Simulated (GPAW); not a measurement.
System: MgO, space group P-6m2 (No. 187), 2 atoms in the cell; a = 2.938 Å, c = 2.680 Å (hexagonal axes). Starting point: PBE, GPAW PAW data sets (gpaw-data 1.2.1), other valence, no spin polarisation, no spin-orbit coupling, 4×4×4 k mesh, 650 eV cutoff, Fermi-Dirac smearing of 0.001 eV (GPAW 26.7.0). Many-body step: G0W0 with response cutoff 150 eV, frequency model full frequency and response bands 83, extrapolated in the response cutoff.

In PBE the smallest gap over these k points is 2.97 eV, with direct gaps of 3.36 eV at Γ and 7.71 eV at (0.50, 0.25, 0.00).

Question: What does G0W0 give?

Answer: Over the k points that were corrected, the smallest gap goes from 2.97 eV in PBE ((0.50, 0.25, 0.00) to Γ) to 5.35 eV in G0W0 ((0.50, 0.25, 0.00) to Γ), a change of +2.38 eV (+80 %). Counted from the valence top, the lowest empty level moves by +2.38 eV at Γ and +2.49 eV at (0.50, 0.25, 0.00): a spread of 0.11 eV on a mean of 2.43 eV, so one scissor shift describes this level well. Only two empty levels a point were corrected, so a higher one could drop under them. The quasiparticle weight (renormalisation factor) lies between 0.73 and 0.82 for the top filled and first empty levels.

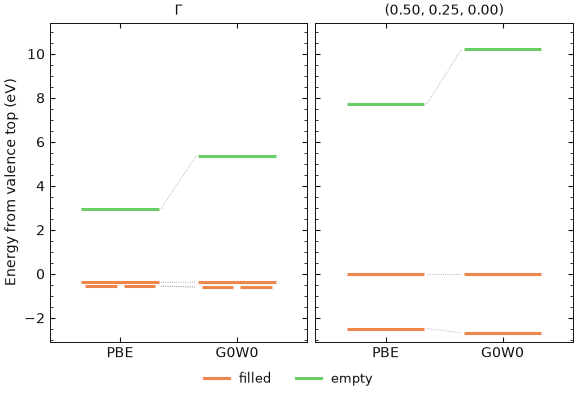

Levels at Γ and (0.50, 0.25, 0.00) in PBE and in G0W0, each set counted from its own valence top. Degenerate partners of corrected states are drawn at the same energy at named points, and can be missing at the others.

| k point | PBE direct gap (eV) | G0W0 direct gap (eV) |
| --- | --- | --- |
| Γ | 3.36 | 5.72 |
| (0.50, 0.25, 0.00) | 7.71 | 10.21 |

The k mesh is coarse (spacing up to 0.62 Å⁻¹), so the values aren't converged. The quasiparticle gap is taken among the few k points that were corrected. The long-wavelength limit can be off by a per cent or two. The usual form of MgO is rocksalt. The mesh is finite, so these values aren't fully converged.

Timing: the GPAW run behind this (2 atoms in its input) needed 2.4 min of wall time on one thread of Arm Neoverse V1. The host was shared, so the time is rough.
